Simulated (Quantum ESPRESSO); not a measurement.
# Vibrational spectrum of crystalline Cu

Cu (space group Fm3̄m, No. 225), with a = 3.609 Å. The plot shows phonons computed with PBE in Quantum ESPRESSO by linear response on a 4 × 4 × 4 mesh of wavevectors (a plane-wave cutoff of 1020 eV and 12 × 12 × 12 k-points).

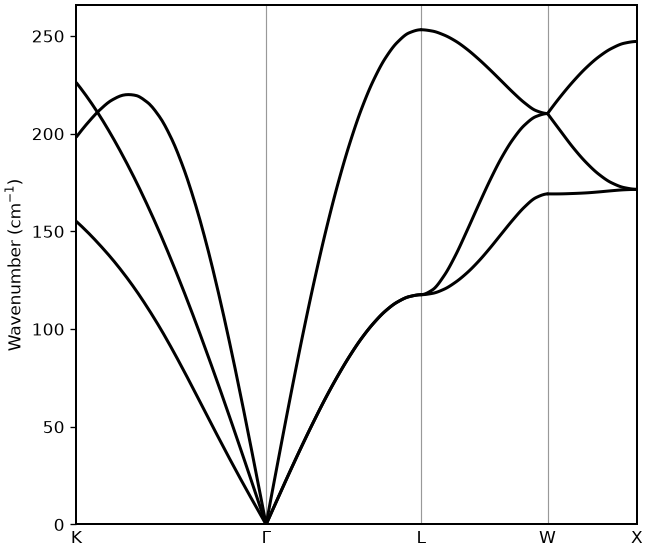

## Read from the plot

1. What is the highest frequency on the path, in cm⁻¹ and in THz?
2. What do the slopes of the acoustic branches at Γ tell?
3. Which of the acoustic branches coincide along a line from Γ?
4. How many atoms does the primitive cell hold, judging by the number of branches?

## Answers

1. 253 cm⁻¹, which is 7.59 THz.
2. Next to Γ, towards K, the slopes of the three acoustic branches are 1.7, 2.9 and 5.1 km/s; these are the speeds of sound in that direction.
3. Along Γ–L, for example, the two lowest branches coincide: they are the transverse acoustic pair, which reaches 118 cm⁻¹ at L.
4. One: there are 3 branches, three for each atom.

Wall times in the study that this comes from, which may hold more runs than are used here (PBE, Cu, 1 atom, cutoff 1020.4 eV), all on 8 MPI ranks of Arm Neoverse N1, shared host:

| program | run | k-mesh | q-mesh | wall time |
| --- | --- | --- | --- | --- |
| Quantum ESPRESSO's pw.x | SCF | 12×12×12 | – | 6.6 s |
| Quantum ESPRESSO's ph.x | phonons by linear response | 12×12×12 | 4×4×4 | 27 min |
| Quantum ESPRESSO's epw.x | Wannier functions and couplings on the coarse meshes | 8×8×8 | 4×4×4 | 11 min |

Each time is that of one step. Some steps read the files of earlier runs, which need not all be listed here.

[This study's Quantum ESPRESSO runs used version 7.5.]
